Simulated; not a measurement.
# Phonon dispersion of Ca₃SnO

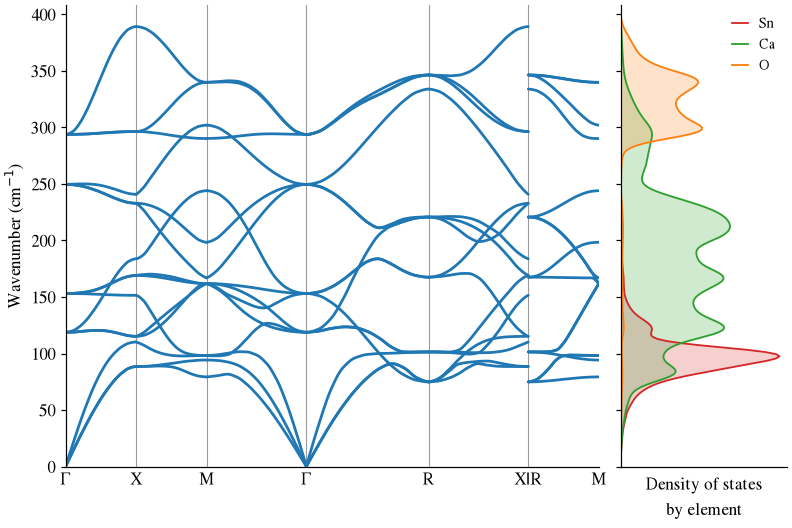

Ca₃SnO, cubic, space group Pm3̄m (No. 221), with a = 4.774 Å. Frequencies computed with PBEsol by density-functional perturbation theory on 2 × 2 × 2 wavevectors (a plane-wave cutoff of 420 eV and 8 × 8 × 8 k-points), at the computed lattice constants. The density of states is smoothed a little.

The primitive cell holds five atoms, which makes 15 branches: three acoustic ones and 12 optical ones. The top of the dispersion is 389 cm⁻¹, reached at X. The slopes of the acoustic branches next to Γ give speeds of sound towards X of 3.8 km/s for the two transverse waves and 5.6 km/s for the longitudinal one. At 300 K the thermal energy kT corresponds to 209 cm⁻¹; the harmonic heat capacity then reaches 92 % of the classical 3R per mole of atoms. The zero-point energy comes to 35 meV per atom.

The run (DFPT phonons, PBEsol, Ca3SnO, 5 atoms, k-mesh 8×8×8, cutoff 420 eV, q-mesh 2×2×2) took 3.8 min on 4 threads of Arm Neoverse V1, shared host.
